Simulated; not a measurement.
**AlGa3N4: single-point calculation**

- system: AlGa3N4 (8 atoms in the cell)
- method: DFT PBEsol, scalar-relativistic, plane waves, PAW, no spin polarisation

The structure derives from a Materials Project entry. It belongs to a series of runs on one base structure; here: all atoms moved at random (sigma 0.03 A a component). Figures and captions count atoms from 1; the log counts them from 0 in places.

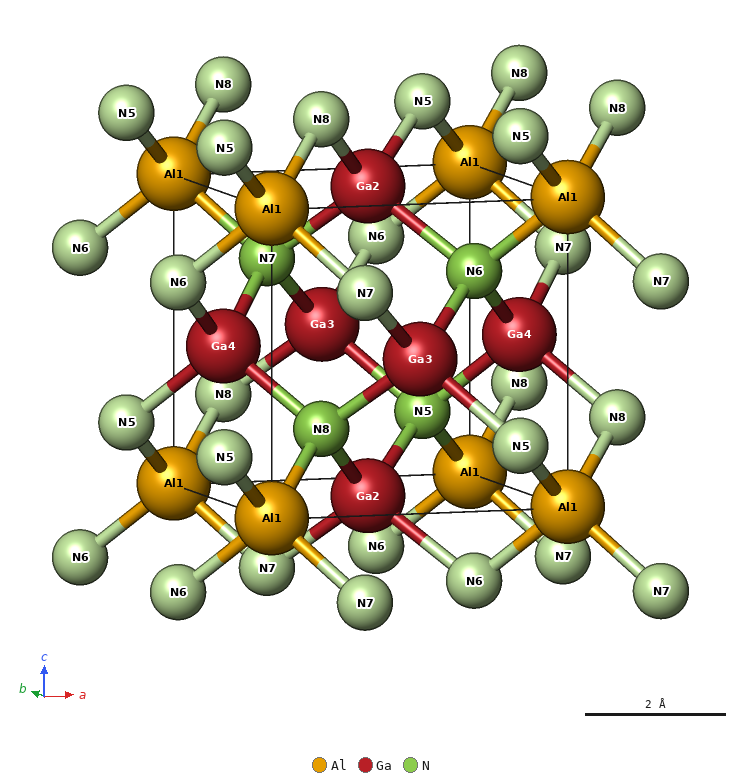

The structure as given in the input (ball-and-stick view of the cell of the calculation, seen slightly off an axis; neighbours outside the cell are drawn fainter; atoms are numbered from 1 in the order of the input). An atom can appear more than once, as a periodic image. Near neighbours in the periodic cell (some may lie outside the picture): Al has 4 N at 1.87 to 1.92 Å; Ga has 4 N at 1.87 to 2.05 Å; N has 1 Al at 1.87 to 1.92 Å and 3 Ga at 1.87 to 2.05 Å.

**Input**
```yaml
crystal:
  lattice:
    - [4.47168536, 0.0, 0.0]
    - [0.0, 4.47168536, 0.0]
    - [0.0, 0.0, 4.47168536]
  atoms:
    - { symbol: Al, position: [0.0032107102, 0.0091356419, 0.0030573312] }
    - { symbol: Ga, position: [0.49258101, 0.5059468964, 0.0016888909] }
    - { symbol: Ga, position: [0.5030260992, 0.0046861505, 0.4987077336] }
    - { symbol: Ga, position: [0.0028642911, 0.5024953395, 0.5036393848] }
    - { symbol: "N", position: [0.7563296244, 0.7472226074, 0.2383561614] }
    - { symbol: "N", position: [0.7624369075, 0.2381158209, 0.7473944202] }
    - { symbol: "N", position: [0.2320711613, 0.7499307158, 0.7510652377] }
    - { symbol: "N", position: [0.2474801963, 0.2424668276, 0.2560908401] }
basis:
  ecutwfc: 420
kpoints:
  mp_grid: { grid: [6, 6, 6] }
hamiltonian:
  xc: pbesol
scf:
  occupations: { method: gaussian, width: 0.05 }
output:
  forces: true
  stress: true
  eigenvalues: true
```

Hardware: 2 threads of Arm Neoverse V1, 24 GiB of memory available, shared host.

Run as:
```bash
dft run input.yaml --threads 2 --pin off --max-ram 5120MiB --backend cpu --events-out ev --progress --plain --runs-dir out
```

**The program's output**
```
Engine: dft, aarch64-unknown-linux-gnu
Pseudopotentials: kind: paw
Pseudopotential: Al, paw, valence charge 3, recommended cutoff 420 eV (normal), Al.paw
Pseudopotential: Ga, paw, valence charge 13, recommended cutoff 420 eV (normal), Ga.paw
Pseudopotential: N, paw, valence charge 5, recommended cutoff 420 eV (normal), N.paw
Functional definition: PBEsol
  exchange = pbesol_x
  correlation = pbesol_c
Crystal: 8 atoms, lattice volume = 89.416 Å³
Basis set: ecut = 420 eV, 1743 PW (Γ), exchange–correlation on 60×60×60 points (8 copies of the dense FFT grid, shifted against one another)
Bands: 39, of which v1, the nominal top of the filled ones, is band 31 counted from 1 (30 counted from 0)
Symmetry: 1 space group operations
Space group: P1 (ITA 1), of the structure as read, at distance tolerance 4.5e-5 Å
k-points: 112 of 216 (time reversal used)
Non-local potential: Al, projectors of the file, l = 0: 2, l = 1: 2, l = 2: 1
Non-local potential: Ga, projectors of the file, l = 0: 2, l = 1: 2, l = 2: 3, l = 3: 1
Non-local potential: N, projectors of the file, l = 0: 2, l = 1: 2, l = 2: 1
PAW form: soft (Blöchl's): semilocal exchange-correlation on the pseudo side does not see the compensation charge
PAW frozen core: Al, regenerated for the run's functional, and the local potential with it (the file was generated under x = pbe(κ = 0.804, μ = 0.2195149727645171), c = pbe(β = 0.06672455060314922))
PAW frozen core: Ga, regenerated for the run's functional, and the local potential with it (the file was generated under x = pbe(κ = 0.804, μ = 0.2195149727645171), c = pbe(β = 0.06672455060314922))
PAW frozen core: N, regenerated for the run's functional, and the local potential with it (the file was generated under x = pbe(κ = 0.804, μ = 0.2195149727645171), c = pbe(β = 0.06672455060314922))
PAW one-centre angular grid: Al, 110 points (default); XC on 64 Gauss nodes
PAW one-centre angular grid: Ga, 590 points (default); XC on 64 Gauss nodes
PAW one-centre angular grid: N, 110 points (default); XC on 64 Gauss nodes
Initial density: superposition of atomic densities (neutral atoms: chi_scale 0, normalization atom), corrected by the library's trained network
Initial wavefunctions: pseudopotential atomic-orbital guess
Functional: x = pbesol(κ = 0.804, μ = 0.12345679012345678), c = pbesol(β = 0.046)
SCF iter   1: F=—  HF=-13274.272315 eV  |F-HF|=—  |Δ(HF+E_count)|=         —  Δρ=1.18e-2  dr2=1.24e-1  ethr=1.77e-3  ⟨swp⟩=6.6  Hψ=17728  notcnv=0  defer=1
preconditioner: auto → Resta (q_TF=auto, 2.567 Å⁻¹)  ε∞=4.7  [insulator: Δε(μ)=2.032 eV  Ē_g=16.054 eV  σ=0.050 eV  W_gap=1.00  n_scr=26 (ndim 8)  ℏωp=30.9 eV  f_vac=0.000  D(μ)=0.00/eV (n_scr^D=0)  ε∞_Penn≈4.7]
SCF iter   2: F=—  HF=-13274.237303 eV  |F-HF|=—  |Δ(HF+E_count)|=   3.50e-2  Δρ=1.81e-3  dr2=2.88e-3  ethr=2.00e-4  ⟨swp⟩=2.0  Hψ=6753  notcnv=0  defer=384
SCF iter   3: F=—  HF=-13274.236870 eV  |F-HF|=—  |Δ(HF+E_count)|=   4.33e-4  Δρ=8.69e-4  dr2=5.90e-4  ethr=4.65e-6  ⟨swp⟩=2.9  Hψ=7493  notcnv=0  defer=272
automatic band count: iteration 3 solves 38 bands in place of 39: the levels show a gap, and the empty bands left out lie too high to hold charge; the band table lists the bands solved (type scf.n_extra_bands for more)
SCF iter   4: F=—  HF=-13274.236867 eV  |F-HF|=—  |Δ(HF+E_count)|=   2.84e-6  Δρ=2.31e-4  dr2=4.51e-5  ethr=9.52e-7  ⟨swp⟩=2.1  Hψ=6649  notcnv=0  defer=272
SCF iter   5: F=—  HF=-13274.236800 eV  |F-HF|=—  |Δ(HF+E_count)|=   6.72e-5  Δρ=1.12e-4  dr2=7.04e-6  ethr=7.27e-8  ⟨swp⟩=2.0  Hψ=7441  notcnv=0  defer=272
SCF iter   6: F=—  HF=-13274.236804 eV  |F-HF|=—  |Δ(HF+E_count)|=   3.90e-6  Δρ=1.81e-5  dr2=2.70e-7  ethr=1.14e-8  ⟨swp⟩=3.0  Hψ=8144  notcnv=0  defer=272
SCF iter   7: F=-13274.236804 eV  HF=-13274.236804 eV  |F-HF|=5.99e-8  |Δ(HF+E_count)|=   2.16e-8  Δρ=9.66e-6  dr2=8.09e-8  ethr=1.61e-10  ⟨swp⟩=8.5  Hψ=17382  notcnv=0
SCF 1 converged in 7 iterations: F = -13274.236804 eV  dr2 = 8.09e-8
  greatest PAW one-centre occupation: 0.995 electrons in one spin orbital (limit 2), on the Ga atom at site 3 (counted from 0), in its partial waves of l = 2
SCF converged after 7 iterations
Free energy (F): -13274.236804 eV
Harris-Foulkes:  -13274.236804 eV  (|F-HF|=5.99e-8)
Internal energy: -13274.236804 eV  (E = F + TS)
E sigma→0 (E₀):  -13274.236804 eV
Fermi energy:    10.060894 eV
--- Per-component energies (eV) ---
  E_band       = -21.574762
  E_kinetic    = 898.294494
  E_local      = -6521.527769  (includes V_loc(G=0)·N_el)
  E_nonlocal   = 1482.029102
  E_hartree    = 2981.269942
  E_xc         = -483.630569
  E_vxc        = -508.871194  (∫ρ·V_xc dr)
  E_paw        = -6805.307801  (= ΣΔE_a)
  E_vpaw       = -1334.035336  (= ΣTr[D̂ρ^β])
  E_aug_tail   = 0.000123  (compensation charges beyond the density's cutoff)
  E_ewald      = -4828.084794
  E_core_change = 2.720468  (= ΣΔE_core)
  E_smearing   = -0.000000  (= −TS)
  E_closure    = 0.000000  (closes the sum)
  Σ components = -13274.236804   (vs F -13274.236804, Δ=0.00e0)
--- Forces (eV/Å), atoms counted from 1 ---
  atom   1  Al    -0.26366172    -0.75353533    -0.07304591
  atom   2  Ga     0.38223401    -0.54751257    -0.39025791
  atom   3  Ga     0.13515443    -0.88492924     0.19387381
  atom   4  Ga    -0.63698214    -0.30300083    -0.53227982
  atom   5  N     -0.03373451     0.64484378     0.32993927
  atom   6  N     -0.65318726     0.63312966     0.70845983
  atom   7  N      1.14562718     0.86886952     0.57672337
  atom   8  N     -0.07550116     0.34213951    -0.81342299
  max |Σ_I F_I| component: 5.12e-5 eV/Å
--- Stress (GPa, compression-positive) ---
       -0.076599       0.830212       2.769533
        0.830199       0.040379       0.441357
        2.769540       0.441367       0.260597
  P = ⅓ Tr σ = 0.0748 GPa (0.748 kbar)
--- Band table (eV; the first three rows and the last of 112) ---
  k-point 0: bands = ["-6.8131", "-5.6495", "-5.5452", "-5.5007", "-4.3395", "-4.3303", "-4.3133", "-4.2989", "-4.2619", "-4.2103", "-4.1295", "-4.0995", "-4.0874", "-4.0671", "-4.0180", "-3.9830", "-2.5958", "-2.5609", "-2.5363", "2.7205", "2.8563", "3.5927", "6.2980", "6.3478", "6.3936", "6.4024", "6.4253", "6.5321", "8.7174", "8.8999", "9.0014", "11.1204", "12.0523", "12.1891", "12.3478", "15.1110", "15.4509", "17.2309"]
  k-point 1: bands = ["-6.7029", "-5.6700", "-5.5482", "-5.5145", "-4.3370", "-4.3172", "-4.3038", "-4.2907", "-4.2486", "-4.2061", "-4.1567", "-4.1236", "-4.1010", "-4.0678", "-4.0206", "-3.9889", "-2.8641", "-2.5075", "-2.4973", "2.8410", "3.1456", "3.7847", "6.0096", "6.0853", "6.1428", "6.2287", "6.5344", "6.5899", "8.1352", "8.6512", "8.7361", "11.8887", "12.4151", "12.7523", "12.8798", "15.3461", "15.9293", "17.4959"]
  k-point 2: bands = ["-6.4076", "-5.7732", "-5.5593", "-5.5362", "-4.3183", "-4.2933", "-4.2803", "-4.2571", "-4.2244", "-4.2148", "-4.1856", "-4.1784", "-4.1174", "-4.0611", "-4.0282", "-4.0005", "-3.4409", "-2.3980", "-2.3853", "3.1325", "3.6063", "4.4724", "5.4097", "5.5874", "5.6596", "5.7688", "6.8891", "6.9569", "6.9853", "8.1685", "8.2335", "13.0575", "13.2158", "14.0578", "14.1650", "15.8378", "16.9897", "17.5059"]
  k-point 111: bands = ["-5.9310", "-5.7798", "-5.6913", "-5.6168", "-4.3297", "-4.3266", "-4.3184", "-4.2733", "-4.2285", "-4.1846", "-4.1415", "-4.0680", "-4.0653", "-4.0390", "-3.9808", "-3.1535", "-3.1057", "-3.0809", "-2.6480", "1.8596", "1.9040", "2.0375", "2.5772", "7.7395", "7.8327", "7.9372", "8.0169", "8.1186", "8.1584", "8.2145", "8.4201", "13.6295", "13.7348", "13.8611", "15.0287", "17.6188", "17.6536", "17.8618"]
```

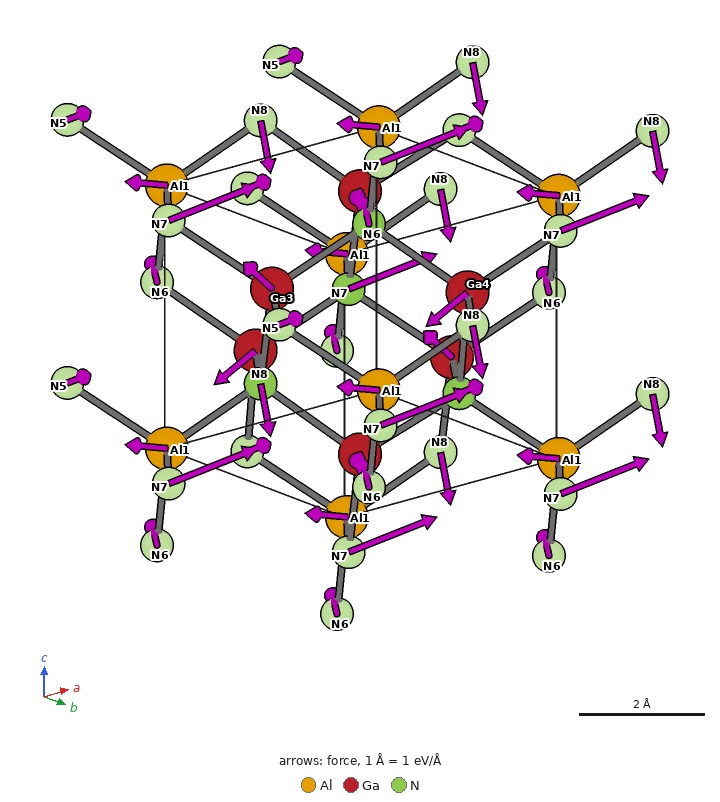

Forces on the atoms as pink arrows (ball-and-stick view of the cell of the calculation, seen at an oblique angle; neighbours outside the cell are drawn fainter; atoms are numbered from 1 in the order of the input). The largest act on N7 (1.55 eV/Å); N6 (1.15 eV/Å); Ga3 (0.92 eV/Å); N8 (0.89 eV/Å), among others. The geometry is not a stationary point of this energy.

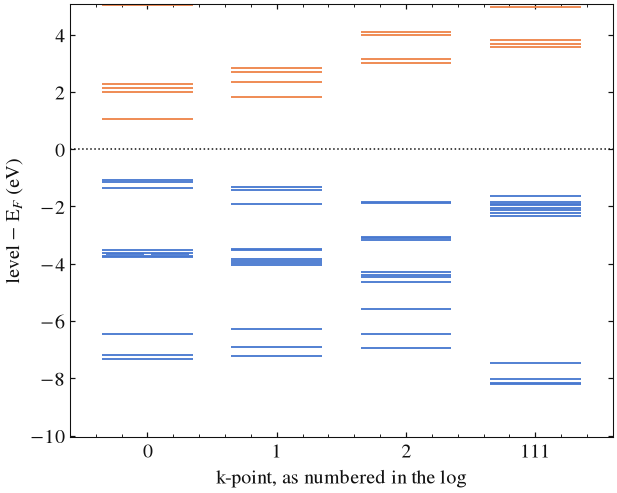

Kohn–Sham levels near the Fermi level (dotted) at the few k-points that the log prints; levels within 0.02 eV of each other stand side by side. Among these points the highest filled and lowest empty levels are 2.12 eV apart, which is the gap on the mesh.

**Key numbers**

| quantity | value |
| --- | --- |
| outcome | converged |
| space group (tolerance 0.01 Å) | P1 (1) |
| electrons treated | 62 |
| free energy | −13274.2368 eV |
| Fermi energy | 10.061 eV |
| gap on the k-point mesh | 2.12 eV |
| pressure | 0.07 GPa |
| largest force (length of the vector) | 1.549 eV/Å |
| wall time | 19 s (CPU time 37 s) |
| peak memory | 0.52 GiB |
